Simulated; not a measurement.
## Na3MoF6: single-point calculation

The run: single-point calculation of Na3MoF6 (10 atoms in the cell). Method and program: DFT PBE+U, scalar-relativistic, plane waves, PAW, Ueff = 4.38 eV on Mo d, spin-polarised.

The structure derives from a Materials Project entry. Figures and captions count atoms from 1; the log counts them from 0 in places.

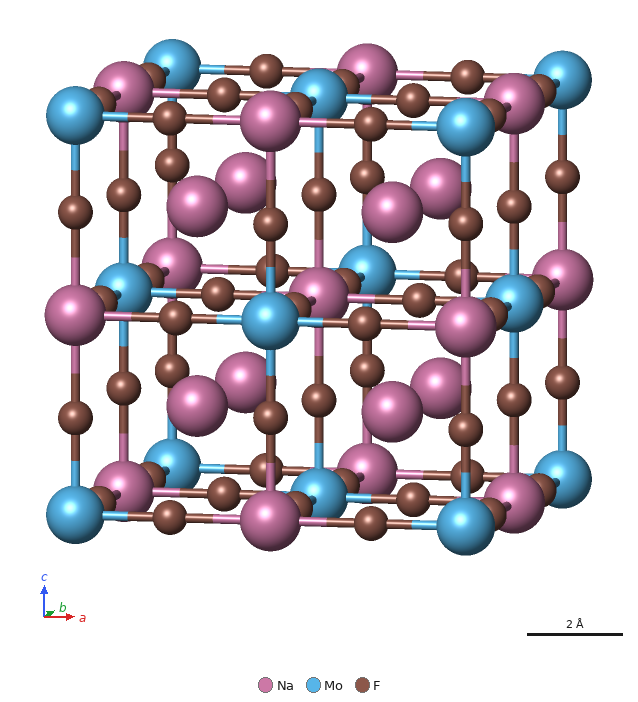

**Figure 1.** The structure as given in the input (ball-and-stick view of the cell 4 times as large as that of the calculation, set on its symmetry axes, seen slightly off an axis). An atom can appear more than once, as a periodic image.

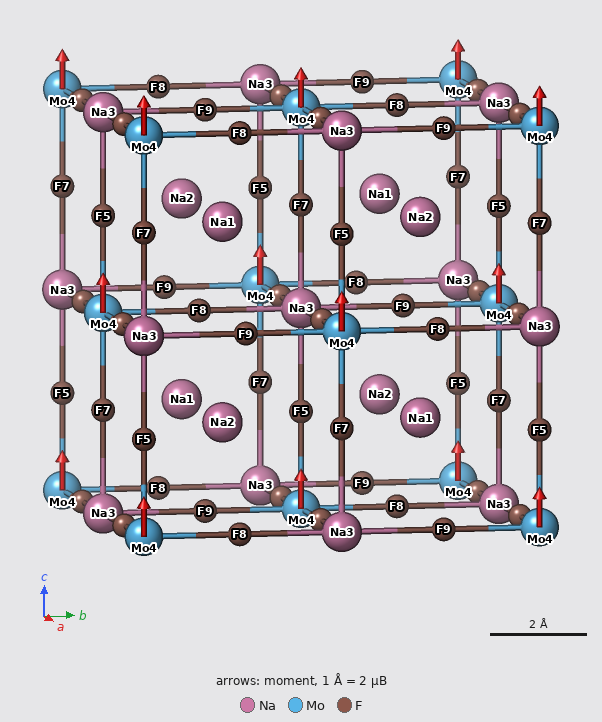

**Figure 2.** Magnetic moments of the sites as red arrows (ball-and-stick view of the cell 4 times as large as that of the calculation, set on its symmetry axes, seen slightly off an axis; atoms are numbered from 1 in the order of the input); small moments hardly show. The run is collinear, so the axis drawn is arbitrary. Site moments: Mo4 (1.72 μB). They are counted near the atoms and needn't add up to the moment of the cell.

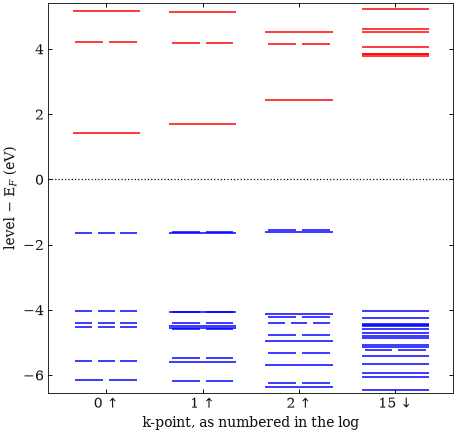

**Figure 3.** Kohn–Sham levels near the Fermi level (dotted) at the few k-points that the log prints; levels within 0.02 eV of each other stand side by side. Among these points the highest filled and lowest empty levels are 2.95 eV apart; the gap on the full mesh, 2.82 eV, has an edge at a point that isn't printed.

The input that produced these results follows, with the program's output.

### Input file
```yaml
crystal:
  lattice:
    - [0.0, 4.2490661705, 4.2490661705]
    - [4.2490661705, 0.0, 4.2490661705]
    - [4.2490661705, 4.2490661705, 0.0]
  atoms:
    - { symbol: Na, position: [0.25, 0.25, 0.25] }
    - { symbol: Na, position: [0.75, 0.75, 0.75] }
    - { symbol: Na, position: [0.5, 0.5, 0.5] }
    - { symbol: Mo, position: [0.0, 0.0, 0.0], spin: 1.72 }
    - { symbol: F, position: [0.242314, 0.242314, 0.757686], spin: 0.03 }
    - { symbol: F, position: [0.242314, 0.757686, 0.757686], spin: 0.03 }
    - { symbol: F, position: [0.757686, 0.757686, 0.242314], spin: 0.03 }
    - { symbol: F, position: [0.242314, 0.757686, 0.242314], spin: 0.03 }
    - { symbol: F, position: [0.757686, 0.242314, 0.757686], spin: 0.03 }
    - { symbol: F, position: [0.757686, 0.242314, 0.242314], spin: 0.03 }
magnetization:
  spin_polarized: true
basis:
  ecutwfc: 420
  fft_grid_basis: typed
kpoints:
  mp_grid: { grid: [6, 6, 6] }
hamiltonian:
  xc: pbe
  hubbard: { sites: [{ species: Mo, l: d, u_eff: 4.38 }] }
  pseudopotentials: { kind: paw }
scf:
  occupations: { method: gaussian, width: 0.05 }
  n_extra_bands: 12
output:
  forces: true
  stress: false
  eigenvalues: true
  bader: false
  write_density: false
  volumetric_format: npy
  populations: true
  band_densities:
    - { e_range: [-2.01, -1.4] }
    - { e_range: [1.4, 2.01] }
    - { e_range: [-1.7, -1.38] }
    - { e_range: [-6.93, -3.92] }
    - { e_range: [-22.02, -21.91] }
    - { e_range: [-23.74, -23.11] }
  dos:
    e_range: [-30, 8]
    de: 0.02
    method: { smearing: { sigma: 0.03, scheme: gaussian } }
    projected: { site_lists: { F: [F], Mo: [Mo], Na: [Na] } }
checkpoint:
  read: start.run
  write: ck
  compress: false
  write_wavefunctions: false
  write_every: 100000
```

Run as:
```bash
dft run input.yaml --threads 2 --pin off --max-ram 4096MiB --backend cpu --events-out ev --progress --plain --runs-dir out
```

### What the program printed
```
Warning: checkpoint.read: spin seed differs: saved c546335462f5…, current b92981ee8a3e…; the loaded state replaces the seed-built initial guess (but the starting_ns of a DFT+U solve that opens without the state's occupation matrices), so the run may converge into the producing seed's basin, or, where the symmetry group that follows from this deck's starting moments and starting_ns does not hold the saved magnetisation, lose that magnetisation at its first build. Where atoms have moved since the state was saved, this difference can also decide whether moments are moved with them. A self-consistent run of this deck without the state starts from its starting moments and, under a DFT+U term, its starting_ns
Na: projections on atomic orbitals take those of the free atom [He] 2s2 2p6 3s1, of charge +0.00 (hamiltonian.pseudopotentials.projection_atoms); the dataset's partial waves leave at most 1.8e-8 of an orbital's norm unspanned inside its sphere
Mo: projections on atomic orbitals take those of the free atom [Ar 3d10] 4s2 4p6 4d5 5s1, of charge +0.00 (hamiltonian.pseudopotentials.projection_atoms); the dataset's partial waves leave at most 6.0e-6 of an orbital's norm unspanned inside its sphere
F: projections on atomic orbitals take those of the free atom [He] 2s2 2p5, of charge +0.00 (hamiltonian.pseudopotentials.projection_atoms); the dataset's partial waves leave at most 1.6e-8 of an orbital's norm unspanned inside its sphere
scf.n_extra_bands = 12 over 42 filled bands (N_el = 83.0): the run solves 54 bands
Engine: dft, x86_64-unknown-linux-gnu
Pseudopotentials: kind: paw
Pseudopotential: Na, paw, valence charge 9, recommended cutoff 420 eV (normal), Na.paw
Pseudopotential: Mo, paw, valence charge 14, recommended cutoff 420 eV (normal), Mo.paw
Pseudopotential: F, paw, valence charge 7, recommended cutoff 420 eV (normal), F.paw
Functional definition: PBE
  parameter kappa = 0.804
  parameter beta = 0.06672455060314922
  exchange = pbe_x(kappa = kappa, mu = beta*pi^2/3)
  correlation = pbe_c(beta = beta)
Crystal: 10 atoms, lattice volume = 153.430 Å³
Basis set: ecut = 420 eV, 2975 PW (Γ), exchange–correlation on 90×90×90 points (8 copies of the dense FFT grid, shifted against one another)
Bands: 54, of which v1, the nominal top of the filled ones, is band 42 counted from 1 (41 counted from 0)
Symmetry: 48 space group operations
Space group: Fm-3m (ITA 225), of the structure as read, at distance tolerance 5.4e-5 Å
Magnetic group: BNS 225.116 (UNI 1618), of the structure as read, at distance tolerance 5.4e-5 Å
k-points: 16 of 216
Non-local potential: Na, projectors of the file, l = 0: 3, l = 1: 2, l = 2: 1
Non-local potential: Mo, projectors of the file, l = 0: 3, l = 1: 2, l = 2: 2, l = 3: 1
Non-local potential: F, projectors of the file, l = 0: 2, l = 1: 2, l = 2: 1
PAW form: soft (Blöchl's): semilocal exchange-correlation on the pseudo side does not see the compensation charge
PAW one-centre angular grid: Na, 110 points (default); XC on 64 Gauss nodes
PAW one-centre angular grid: Mo, 590 points (default); XC on 64 Gauss nodes
PAW one-centre angular grid: F, 110 points (default); XC on 64 Gauss nodes
Initial density: read from a saved state, or passed on in memory by an earlier SCF of this step, an earlier step, the calling program or the single point that the run made first
Stability of the state it starts from, as read at its close in the collinear treatment: not read negative (Ritz values of 1 − χ₀K, real part plus size of imaginary part, from 0.95 to 0.97, by its mixing steps under the symmetry group of the SCF that read it); its run was given moments
Starting moments: Σ|m| = 1.9 μB on 7 of 10 sites; this step starts from the density that it was given
Initial wavefunctions: pseudopotential atomic-orbital guess
Functional: x = pbe(κ = 0.804, μ = 0.2195149727645171), c = pbe(β = 0.06672455060314922)
iter 1 solved again at ethr=1.94e-7 eV; its pass at ethr=3.10e-3 eV (dr2=1.61e-4 eV) is discarded
SCF iter   1: F=—  HF=-14271.248923 eV  |F-HF|=—  |Δ(HF+E_count)|=         —  Δρ=3.39e-6 (↑3.39e-6 ↓3.26e-6)  dr2=5.10e-8  dr2_m=1.19e-10  M=3.000 μB ∫|m|=3.099 μB  β_m=0.30  ethr=1.94e-7  ⟨swp⟩=3.0  Hψ=10387  notcnv=0
eigensolver tolerance schedule: the retry pair's looser diagonalisation over-reported the residual by 3159.44 of it (diagonalisation noise at 0.25 of the residual, at the tolerance the schedule requests for it); recorded, not acted on — ethr = c·dr2/N_el stays at c = 1.0e-1
preconditioner: auto → Resta (q_TF=auto, 2.463 Å⁻¹)  ε∞=2.7  [insulator: Δε(μ)=2.824 eV  Ē_g=19.326 eV  σ=0.050 eV  W_gap=1.00  n_scr=50 (ndim 8)  ℏωp=24.9 eV  f_vac=0.244  D(μ)=0.00/eV (n_scr^D=0)  ε∞_Penn≈2.7]
spin=Collinear: Resta preconditioning applied to the charge; magnetization (m = ρ↑ − ρ↓) channel mixes plain (no charge-response kernel on spin).
SCF iter   2: F=—  HF=-14271.249055 eV  |F-HF|=—  |Δ(HF+E_count)|=   1.32e-4  Δρ=1.99e-6 (↑1.99e-6 ↓1.92e-6)  dr2=2.73e-8  dr2_m=8.52e-11  M=3.000 μB ∫|m|=3.099 μB  β_m=0.52  ethr=6.14e-11  ⟨swp⟩=7.0  Hψ=6491  notcnv=0
SCF iter   3: F=-14271.249055 eV  HF=-14271.249055 eV  |F-HF|=1.82e-9  |Δ(HF+E_count)|=   1.19e-8  Δρ=1.08e-6 (↑1.08e-6 ↓1.04e-6)  dr2=6.98e-9  dr2_m=1.91e-11  M=3.000 μB ∫|m|=3.099 μB  ethr=3.29e-11  ⟨swp⟩=1.5  Hψ=4957  notcnv=0
SCF 1 converged in 3 iterations: F = -14271.249055 eV  dr2 = 6.98e-9
  greatest PAW one-centre occupation: 0.999 electrons in one spin orbital (limit 2), on the Na atom at site 2 (counted from 0), in its partial waves of l = 0
SCF converged after 3 iterations
Magnetization: 3.0000 μB (43.0000 up, 40.0000 down)
Absolute magnetization: 3.1072 μB (∫|ρ↑−ρ↓|, with the PAW one-centre terms)
Spin contamination: 0.0074 ħ² per cell (⟨S²⟩ above its minimum at these occupations)
Per-site moments (μB) at R_I (Å): [(0.0008612723862550909, 1.2396670224604338), (0.0008612723862554825, 1.2396670224604334), (-0.000734613601663603, 0.9033130137994568), (1.7223577488809063, 0.849426781531793), (0.027754293645458582, 0.849426781531793), (0.0277542936454586, 0.8494267815317932), (0.02775429364545862, 0.8494267815317932), (0.027754293645458738, 0.849426781531793), (0.02775429364545855, 0.8494267815317932), (0.027754293645458575, 0.849426781531793)]
Free energy (F): -14271.249055 eV
Harris-Foulkes:  -14271.249055 eV  (|F-HF|=1.82e-9)
Internal energy: -14271.249055 eV  (E = F + TS)
E sigma→0 (E₀):  -14271.249055 eV
Fermi energy:    4.794961 eV
--- Per-component energies (eV) ---
  E_band       = -1150.515122
  E_kinetic    = 2041.943243
  E_local      = -9076.229638  (includes V_loc(G=0)·N_el)
  E_nonlocal   = 930.866465
  E_hartree    = 3305.456434
  E_xc         = -779.500302
  E_vxc        = -992.834215  (∫ρ·V_xc dr)
  E_hubbard    = 2.155059  (on-site DFT+U / exact-exchange correction)
  E_vhub       = -4.791648  (the Hubbard potential's part of the band-sum identity)
  E_paw        = -5194.658923  (= ΣΔE_a)
  E_vpaw       = -660.392672  (= ΣTr[D̂ρ^β])
  E_aug_tail   = 0.012176  (compensation charges beyond the density's cutoff)
  E_ewald      = -5501.293570
  E_smearing   = -0.000000  (= −TS)
  E_closure    = 0.000000  (closes the sum)
  Σ components = -14271.249055   (vs F -14271.249055, Δ=0.00e0)
--- Forces (eV/Å), atoms counted from 1 ---
  atom   1  Na    -0.00000000    -0.00000000    -0.00000000
  atom   2  Na    -0.00000000     0.00000000     0.00000000
  atom   3  Na     0.00000000     0.00000000     0.00000000
  atom   4  Mo     0.00000000    -0.00000000    -0.00000000
  atom   5  F      0.00000000     0.00000000     0.02955723
  atom   6  F     -0.02955723    -0.00000000     0.00000000
  atom   7  F     -0.00000000    -0.00000000    -0.02955723
  atom   8  F     -0.00000000     0.02955723    -0.00000000
  atom   9  F      0.00000000    -0.02955723     0.00000000
  atom  10  F      0.02955723     0.00000000     0.00000000
  max |Σ_I F_I| component: 2.79e-17 eV/Å
--- Band table (eV; the first three rows and the last of 32) ---
  k-point 0 ↑: bands = ["-57.5445", "-48.0406", "-48.0403", "-45.3786", "-31.7710", "-31.7710", "-31.7710", "-19.9456", "-19.9456", "-19.9456", "-19.9412", "-19.9412", "-19.9412", "-18.9039", "-18.6026", "-18.6026", "-18.6026", "-18.5586", "-18.5586", "-17.1565", "-17.1565", "-17.1565", "-2.0387", "-2.0387", "-2.0387", "-1.8882", "-1.3383", "-1.3383", "-0.7647", "-0.7647", "-0.7647", "0.2823", "0.2823", "0.2823", "0.4033", "0.4033", "0.4033", "0.7744", "0.7744", "0.7744", "3.1496", "3.1496", "3.1496", "6.2055", "9.0140", "9.0140", "9.9704", "12.5654", "12.5654", "12.5654", "13.1568", "13.1568", "13.1568", "13.6617"]
  k-point 1 ↑: bands = ["-57.5445", "-48.0409", "-48.0405", "-45.3786", "-31.7710", "-31.7710", "-31.7710", "-19.9462", "-19.9456", "-19.9456", "-19.9431", "-19.9417", "-19.9417", "-18.9086", "-18.6561", "-18.6561", "-18.5865", "-18.4991", "-18.4991", "-17.1665", "-17.1614", "-17.1614", "-2.0166", "-1.9861", "-1.9861", "-1.8008", "-1.3827", "-1.3827", "-0.8040", "-0.6736", "-0.6736", "0.2002", "0.2002", "0.2281", "0.3105", "0.3848", "0.3848", "0.7218", "0.7218", "0.7435", "3.1606", "3.1860", "3.1860", "6.4878", "8.9909", "8.9909", "9.9229", "11.7965", "12.2907", "12.2907", "13.1333", "13.1333", "13.7403", "13.7909"]
  k-point 2 ↑: bands = ["-57.5445", "-48.0419", "-48.0405", "-45.3786", "-31.7711", "-31.7710", "-31.7710", "-19.9480", "-19.9463", "-19.9452", "-19.9452", "-19.9429", "-19.9429", "-18.9165", "-18.7044", "-18.7044", "-18.5551", "-18.4384", "-18.4384", "-17.1868", "-17.1714", "-17.1714", "-1.9779", "-1.8752", "-1.8752", "-1.5570", "-1.4331", "-1.4331", "-0.9017", "-0.5177", "-0.5177", "-0.1471", "0.0137", "0.0137", "0.3805", "0.3805", "0.3838", "0.5936", "0.5936", "0.6646", "3.1767", "3.2535", "3.2535", "7.2359", "8.9467", "8.9467", "9.3254", "11.6794", "12.1020", "12.1020", "12.6312", "12.6312", "13.0593", "14.7588"]
  k-point 15 ↓: bands = ["-55.7630", "-48.0398", "-48.0387", "-45.3790", "-29.8249", "-29.8248", "-29.8248", "-19.9546", "-19.9505", "-19.9470", "-19.9427", "-19.9406", "-19.9404", "-18.7790", "-18.5910", "-18.5797", "-18.5497", "-18.5446", "-18.3963", "-17.1715", "-17.1494", "-17.1494", "-1.6687", "-1.2466", "-1.1503", "-0.8707", "-0.6074", "-0.4477", "-0.4354", "-0.3345", "-0.2731", "-0.0588", "-0.0069", "0.0914", "0.2139", "0.3025", "0.3278", "0.3502", "0.5402", "0.7608", "8.5770", "8.6276", "8.6580", "8.8481", "9.3229", "9.4240", "10.0173", "10.2610", "10.8082", "11.9386", "13.4141", "14.1983", "14.4499", "15.0402"]
Occupation matrices written to [file]
--- Löwdin populations: 10 sites ---
  site symbol       q [e]    m [muB]
     0     Na      8.1774     0.0067
     1     Na      8.1774     0.0067
     2     Na      8.2127    -0.0009
     3     Mo     12.4590     2.7678
     4      F      7.6161     0.0286
     5      F      7.6161     0.0286
     6      F      7.6161     0.0286
     7      F      7.6161     0.0286
     8      F      7.6161     0.0286
     9      F      7.6161     0.0286
  spilling = 0.003335 (of n_electrons = 83.000000)
--- Band densities, each state counted as filled ---
  window                                       electrons  max residual (eV)  cut levels
  e_range: [-2.01, -1.4]             3.000000 + 0.000000             8.9e-7           0
  e_range: [1.4, 2.01]               0.069444 + 0.069444             6.0e-5           0
  e_range: [-1.7, -1.38]             3.000000 + 0.000000             8.9e-7           0
  e_range: [-6.93, -3.92]          18.000000 + 18.000000             2.4e-6           0
  e_range: [-22.02, -21.91]          3.000000 + 3.000000             2.4e-7           0
  e_range: [-23.74, -23.11]          6.000000 + 6.000000             2.1e-6           0
```

### Key numbers

| quantity | value |
| --- | --- |
| outcome | converged |
| space group (tolerance 0.01 Å) | Fm-3m (225) |
| electrons treated | 83 |
| free energy | −14271.2491 eV |
| Fermi energy | 4.795 eV |
| gap on the k-point mesh | 2.82 eV |
| net moment of the cell | 3.00 μB |
| integrated absolute moment | 3.11 μB |
| largest force (length of the vector) | 0.030 eV/Å |
| hardware | 2 threads of Intel Xeon @ 2.70GHz, 189 GiB of memory available, shared host |
| wall time | 7.9 s (CPU time 14 s) |
| peak memory | 0.64 GiB |

### Remarks

Warnings of the run: the state was not tested for a lower one.
